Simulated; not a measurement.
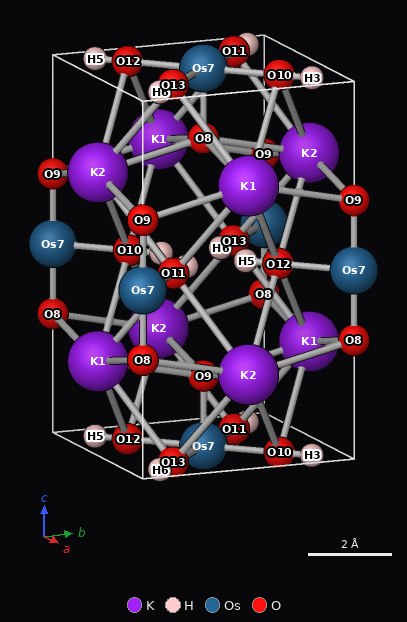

*The structure (ball-and-stick view of the cell 2 times as large as that of the calculation, set on its symmetry axes, seen slightly off an axis; atoms are numbered from 1 in the order of the input).*

## Run report: K2OsH4O6, field-gradient calculation (part 1 of 2)

- system: K2OsH4O6 (I4/mmm, 13 atoms in the cell)
- method: DFT, PBE, plane-wave PAW, default files, scalar-relativistic, spin-polarised

The structure derives from an entry of the Crystallography Open Database. Figures and captions count atoms from 1; the log counts them from 0 in places.

Input
```yaml
crystal:
  lattice:
    - [-2.7928, 2.7928, 4.7085]
    - [2.7928, -2.7928, 4.7085]
    - [2.7928, 2.7928, -4.7085]
  atoms:
    - { symbol: K, position: [0.25, 0.75, 0.5] }
    - { symbol: K, position: [0.75, 0.25, 0.5] }
    - { symbol: H, position: [0.86, 0.86, 0.72] }
    - { symbol: H, position: [0.86, 0.14, 0.0] }
    - { symbol: H, position: [0.14, 0.14, 0.28] }
    - { symbol: H, position: [0.14, 0.86, 0.0] }
    - { symbol: Os, position: [0.5, 0.5, 0.0], spin: 2.0 }
    - { symbol: O, position: [0.3147, 0.3147, 0.0] }
    - { symbol: O, position: [0.6853, 0.6853, 0.0] }
    - { symbol: O, position: [0.752, 0.752, 0.504] }
    - { symbol: O, position: [0.752, 0.248, 0.0] }
    - { symbol: O, position: [0.248, 0.248, 0.496] }
    - { symbol: O, position: [0.248, 0.752, 0.0] }
magnetization:
  spin_polarized: true
kpoints:
  mp_grid: { grid: [6, 6, 6] }
scf:
  occupations: { method: fermi_dirac, width: 0.02 }
hamiltonian:
  xc: pbe
  pseudopotentials: { kind: paw }
output:
  forces: true
  stress: true
  populations: true
  efg:
    quadrupole_moments_barn: { K: 0.0603, H: 0.00285783, Os: 0.856, O: -0.02558 }
    contact_densities: true
```

Machine: 1 thread of Arm Neoverse V2, 128 GiB of memory available, shared host.

Command:
```bash
dft run input.yaml --threads 1 --pin off --max-ram 3072MiB --backend cpu --events-out ev --progress --plain --runs-dir out
```

What the program printed
```
Os: output.efg is read without spin–orbit coupling, which moves field gradients at and beside such atoms by some per cent and up to a factor of two; PAW files take it under magnetization.noncollinear and magnetization.spin_orbit
Engine: dft, aarch64-unknown-linux-gnu
Pseudopotentials: kind: paw
Pseudopotential: K, paw, valence charge 9, recommended cutoff 420 eV (normal), K.paw
Pseudopotential: H, paw, valence charge 1, recommended cutoff 420 eV (normal), H.paw
Pseudopotential: Os, paw, valence charge 16, recommended cutoff 420 eV (normal), Os.paw
Pseudopotential: O, paw, valence charge 6, recommended cutoff 420 eV (normal), O.paw
Functional definition: PBE
  parameter kappa = 0.804
  parameter beta = 0.06672455060314922
  exchange = pbe_x(kappa = kappa, mu = beta*pi^2/3)
  correlation = pbe_c(beta = beta)
Crystal: 13 atoms, lattice volume = 146.900 Å³
Basis set: ecut = 420 eV, 2871 PW (Γ), exchange–correlation on 90×90×90 points (8 copies of the dense FFT grid, shifted against one another)
Bands: 51, of which v1, the nominal top of the filled ones, is band 37 counted from 1 (36 counted from 0)
Symmetry: 16 space group operations
Space group: I4/mmm (ITA 139), of the structure as read, at distance tolerance 5.3e-5 Å
Magnetic group: BNS 139.531 (UNI 1191), of the structure as read, at distance tolerance 5.3e-5 Å
k-points: 30 of 216
Non-local potential: K, projectors of the file, l = 0: 3, l = 1: 2, l = 2: 2
Non-local potential: H, projectors of the file, l = 0: 2, l = 1: 1
Non-local potential: Os, projectors of the file, l = 0: 3, l = 1: 2, l = 2: 2, l = 3: 1
Non-local potential: O, projectors of the file, l = 0: 2, l = 1: 2, l = 2: 1
PAW form: soft (Blöchl's): semilocal exchange-correlation on the pseudo side does not see the compensation charge
PAW one-centre angular grid: K, 110 points (default); XC on 64 Gauss nodes
PAW one-centre angular grid: H, 110 points (default); XC on 64 Gauss nodes
PAW one-centre angular grid: Os, 590 points (default); XC on 64 Gauss nodes
PAW one-centre angular grid: O, 110 points (default); XC on 64 Gauss nodes
Initial density: superposition of atomic densities (chi_scale 0.1, normalization cell, long waves kept (reshape's long-wave potential 0.02 eV rms))
Starting moments: Σ|m| = 2 μB on 1 of 13 sites
Initial wavefunctions: pseudopotential atomic-orbital guess
Functional: x = pbe(κ = 0.804, μ = 0.2195149727645171), c = pbe(β = 0.06672455060314922)
SCF iter   1: F=—  HF=-17928.973178 eV  |F-HF|=—  |Δ(HF+E_count)|=         —  Δρ=6.22e-2 (↑6.22e-2 ↓4.64e-2)  dr2=1.90e1  dr2_m=3.95e-1  M=0.864 μB ∫|m|=0.920 μB  β_m=0.30  ethr=3.10e-3  ⟨swp⟩=7.3  Hψ=13433  notcnv=0  defer=82
Mixer restart at iter 1: flushing history
preconditioner: auto → Kerker (q_TF=auto, 2.434 Å⁻¹)  [metal: Δε(μ)=0.015 eV  Ē_g=15.116 eV  σ=0.020 eV  W_gap=0.19  n_scr=34 (ndim 8)  ℏωp=24.1 eV  f_vac=0.000  D(μ)=7.49/eV (n_scr^D=60)]
spin=Collinear: Kerker preconditioning applied to the charge; magnetization (m = ρ↑ − ρ↓) channel mixes plain (no charge-response kernel on spin).
SCF iter   2: F=—  HF=-17926.226826 eV  |F-HF|=—  |Δ(HF+E_count)|=    2.75e0  Δρ=4.28e-2 (↑4.28e-2 ↓3.08e-2)  dr2=8.81e0  dr2_m=3.12e-1  M=0.592 μB ∫|m|=0.637 μB  β_m=0.55  ethr=3.10e-3  ⟨swp⟩=2.7  Hψ=5704  notcnv=0  defer=463
SCF iter   3: F=—  HF=-17923.476400 eV  |F-HF|=—  |Δ(HF+E_count)|=    2.75e0  Δρ=1.13e-2 (↑1.13e-2 ↓1.03e-2)  dr2=1.45e0  dr2_m=1.24e-2  M=0.479 μB ∫|m|=0.493 μB  β_m=0.68  ethr=3.10e-3  ⟨swp⟩=3.1  Hψ=6155  notcnv=0  defer=464
SCF iter   4: F=—  HF=-17923.133264 eV  |F-HF|=—  |Δ(HF+E_count)|=   3.43e-1  Δρ=8.80e-3 (↑7.58e-3 ↓8.80e-3)  dr2=5.47e-1  dr2_m=1.09e-2  M=0.203 μB ∫|m|=0.222 μB  β_m=0.75  ethr=1.96e-3  ⟨swp⟩=3.1  Hψ=4707  notcnv=0  defer=420
SCF iter   5: F=—  HF=-17923.072906 eV  |F-HF|=—  |Δ(HF+E_count)|=   6.04e-2  Δρ=8.12e-3 (↑8.12e-3 ↓6.64e-3)  dr2=4.01e-1  dr2_m=4.77e-3  M=0.384 μB ∫|m|=0.392 μB  β_m=0.69  ethr=7.39e-4  ⟨swp⟩=2.4  Hψ=4978  notcnv=0  defer=420
SCF iter   6: F=—  HF=-17922.995922 eV  |F-HF|=—  |Δ(HF+E_count)|=   7.70e-2  Δρ=2.78e-3 (↑2.78e-3 ↓1.98e-3)  dr2=2.57e-2  dr2_m=1.29e-3  M=0.177 μB ∫|m|=0.186 μB  β_m=0.84  ethr=5.43e-4  ⟨swp⟩=4.1  Hψ=4942  notcnv=0  defer=380
SCF iter   7: F=—  HF=-17923.012032 eV  |F-HF|=—  |Δ(HF+E_count)|=   1.61e-2  Δρ=8.50e-4 (↑5.97e-4 ↓8.50e-4)  dr2=3.81e-3  dr2_m=5.70e-5  M=0.176 μB ∫|m|=0.182 μB  β_m=0.92  ethr=3.47e-5  ⟨swp⟩=3.0  Hψ=5851  notcnv=0  defer=380
SCF iter   8: F=—  HF=-17923.013661 eV  |F-HF|=—  |Δ(HF+E_count)|=   1.63e-3  Δρ=2.30e-4 (↑2.30e-4 ↓2.08e-4)  dr2=3.12e-4  dr2_m=2.22e-5  M=0.150 μB ∫|m|=0.156 μB  β_m=0.96  ethr=5.15e-6  ⟨swp⟩=2.0  Hψ=4401  notcnv=0  defer=380
SCF iter   9: F=—  HF=-17923.014008 eV  |F-HF|=—  |Δ(HF+E_count)|=   3.47e-4  Δρ=1.47e-4 (↑1.21e-4 ↓1.47e-4)  dr2=1.08e-4  dr2_m=7.12e-6  M=0.137 μB ∫|m|=0.142 μB  β_m=0.98  ethr=4.21e-7  ⟨swp⟩=2.0  Hψ=5367  notcnv=0  defer=380
SCF iter  10: F=—  HF=-17923.014030 eV  |F-HF|=—  |Δ(HF+E_count)|=   2.23e-5  Δρ=8.99e-5 (↑8.49e-5 ↓8.99e-5)  dr2=2.11e-5  dr2_m=4.93e-6  M=0.132 μB ∫|m|=0.137 μB  β_m=0.94  ethr=1.46e-7  ⟨swp⟩=2.0  Hψ=4741  notcnv=0  defer=380
SCF iter  11: F=—  HF=-17923.014186 eV  |F-HF|=—  |Δ(HF+E_count)|=   1.56e-4  Δρ=5.66e-5 (↑5.66e-5 ↓4.42e-5)  dr2=4.41e-6  dr2_m=2.60e-6  M=0.128 μB ∫|m|=0.132 μB  β_m=0.97  ethr=2.85e-8  ⟨swp⟩=2.0  Hψ=4447  notcnv=0  defer=380
SCF iter  12: F=—  HF=-17923.014187 eV  |F-HF|=—  |Δ(HF+E_count)|=   7.22e-7  Δρ=3.67e-5 (↑3.06e-5 ↓3.67e-5)  dr2=1.78e-6  dr2_m=1.14e-6  M=0.124 μB ∫|m|=0.129 μB  β_m=0.99  ethr=5.96e-9  ⟨swp⟩=2.1  Hψ=5200  notcnv=0  defer=380
SCF iter  13: F=—  HF=-17923.014187 eV  |F-HF|=—  |Δ(HF+E_count)|=   4.67e-7  Δρ=1.32e-5 (↑1.32e-5 ↓1.17e-5)  dr2=1.52e-7  dr2_m=1.89e-7  M=0.120 μB ∫|m|=0.124 μB  β_m=0.99  ethr=2.40e-9  ⟨swp⟩=2.0  Hψ=5284  notcnv=0  defer=380
SCF iter  14: F=—  HF=-17923.014188 eV  |F-HF|=—  |Δ(HF+E_count)|=   3.51e-7  Δρ=7.07e-6 (↑6.12e-6 ↓7.07e-6)  dr2=2.10e-7  dr2_m=2.25e-8  M=0.117 μB ∫|m|=0.121 μB  β_m=1.00  ethr=2.06e-10  ⟨swp⟩=2.7  Hψ=5641  notcnv=0  defer=380
SCF iter  15: F=—  HF=-17923.014188 eV  |F-HF|=—  |Δ(HF+E_count)|=   1.31e-8  Δρ=3.40e-6 (↑2.90e-6 ↓3.40e-6)  dr2=9.06e-8  dr2_m=1.30e-10  M=0.116 μB ∫|m|=0.120 μB  β_m=0.95  ethr=2.06e-10  ⟨swp⟩=2.2  Hψ=5334  notcnv=0  defer=380
SCF iter  16: F=—  HF=-17923.014188 eV  |F-HF|=—  |Δ(HF+E_count)|=   2.83e-9  Δρ=1.32e-6 (↑1.32e-6 ↓1.26e-6)  dr2=1.85e-8  dr2_m=8.45e-11  M=0.116 μB ∫|m|=0.120 μB  β_m=0.97  ethr=1.22e-10  ⟨swp⟩=1.9  Hψ=3218  notcnv=0  defer=380
SCF iter  17: F=-17923.014188 eV  HF=-17923.014188 eV  |F-HF|=9.68e-10  |Δ(HF+E_count)|=  9.02e-10  Δρ=4.90e-7 (↑4.79e-7 ↓4.90e-7)  dr2=1.75e-9  dr2_m=1.40e-12  M=0.116 μB ∫|m|=0.120 μB  ethr=2.51e-11  ⟨swp⟩=11.4  Hψ=15128  notcnv=0
SCF 1 converged in 17 iterations: F = -17923.014188 eV  dr2 = 1.75e-9
  greatest PAW one-centre occupation: 1.000 electrons in one spin orbital (limit 2), on the Os atom at site 6 (counted from 0), in its partial waves of l = 0
```

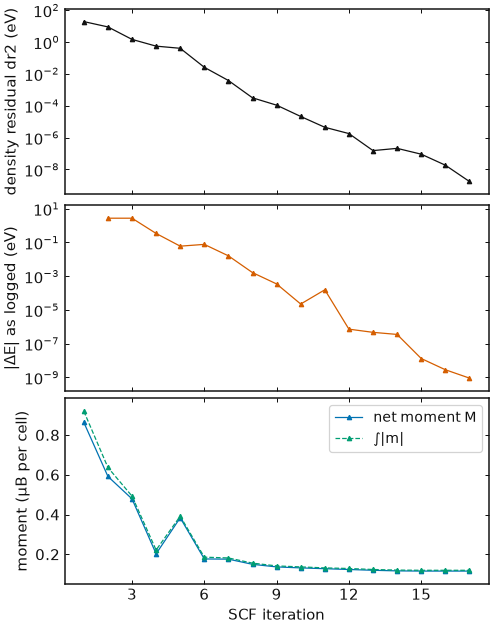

*Convergence of the self-consistent field: density residual dr2, size of the energy change and magnetic moment against the SCF iteration.*

The residual falls almost steadily, with no more than small rises. The net moment goes from 0.9 to 0.1 μB per cell.

```
SCF converged after 17 iterations
Magnetization: 0.1160 μB (37.0580 up, 36.9420 down)
Absolute magnetization: 0.1199 μB (∫|ρ↑−ρ↓|, with the PAW one-centre terms)
Spin contamination: 0.0000 ħ² per cell (⟨S²⟩ above its minimum at these occupations)
Per-site moments (μB) at R_I (Å): [(0.00039074939253637897, 1.1791263137380326), (0.0003907493925364284, 1.1791263137380326), (-5.0336058352173544e-5, 0.3519107532563062), (-5.03360583521867e-5, 0.35191075325630594), (-5.0336058352173944e-5, 0.35191075325630616), (-5.033605835217382e-5, 0.35191075325630594), (0.03621938328206406, 0.7198001662499999), (0.007536531517575125, 0.7198001662500001), (0.007536531517575168, 0.7198001662499999), (0.0019042002774610736, 0.3519107532563062), (0.0019042002774609997, 0.35191075325630594), (0.0019042002774610509, 0.35191075325630616), (0.0019042002774610474, 0.35191075325630594)]
Free energy (F): -17923.014188 eV
Harris-Foulkes:  -17923.014188 eV  (|F-HF|=9.68e-10)
Internal energy: -17923.007846 eV  (E = F + TS)
E sigma→0 (E₀):  -17923.011017 eV
Entropy (-TS):   -0.006341 eV (-0.488 meV/atom)
Fermi energy:    6.542149 eV
--- Per-component energies (eV) ---
  E_band       = -700.292185
  E_kinetic    = 2187.363365
  E_local      = -5956.425596  (includes V_loc(G=0)·N_el)
  E_nonlocal   = 326.816402
  E_hartree    = 2226.244935
  E_xc         = -1012.797411
  E_vxc        = -1221.056655  (∫ρ·V_xc dr)
  E_paw        = -11531.322459  (= ΣΔE_a)
  E_vpaw       = -489.488211  (= ΣTr[D̂ρ^β])
  E_aug_tail   = 0.009097  (compensation charges beyond the density's cutoff)
  E_ewald      = -4162.896180
  E_smearing   = -0.006341  (= −TS)
  E_closure    = 0.000000  (closes the sum)
  Σ components = -17923.014188   (vs F -17923.014188, Δ=0.00e0)
--- Forces (eV/Å), atoms counted from 1 ---
  atom   1  K     -0.00000000     0.00000000     0.00000000
  atom   2  K      0.00000000     0.00000000     0.00000000
  atom   3  H      4.82280084     4.82280084     0.00000000
  atom   4  H     -4.82280084     4.82280084    -0.00000000
  atom   5  H     -4.82280084    -4.82280084     0.00000000
  atom   6  H      4.82280084    -4.82280084    -0.00000000
  atom   7  Os     0.00000000     0.00000000     0.00000000
  atom   8  O     -0.00000000    -0.00000000    -1.87213573
  atom   9  O      0.00000000     0.00000000     1.87213573
  atom  10  O     -5.86795893    -5.86795893     0.00000000
  atom  11  O      5.86795893    -5.86795893    -0.00000000
  atom  12  O      5.86795893     5.86795893     0.00000000
  atom  13  O     -5.86795893     5.86795893    -0.00000000
  max |Σ_I F_I| component: 2.66e-15 eV/Å
```

The run behind this (13 atoms in its input) took 62 s of wall time on one thread of Arm Neoverse V2. The machine was shared with other jobs. The program was a development build.
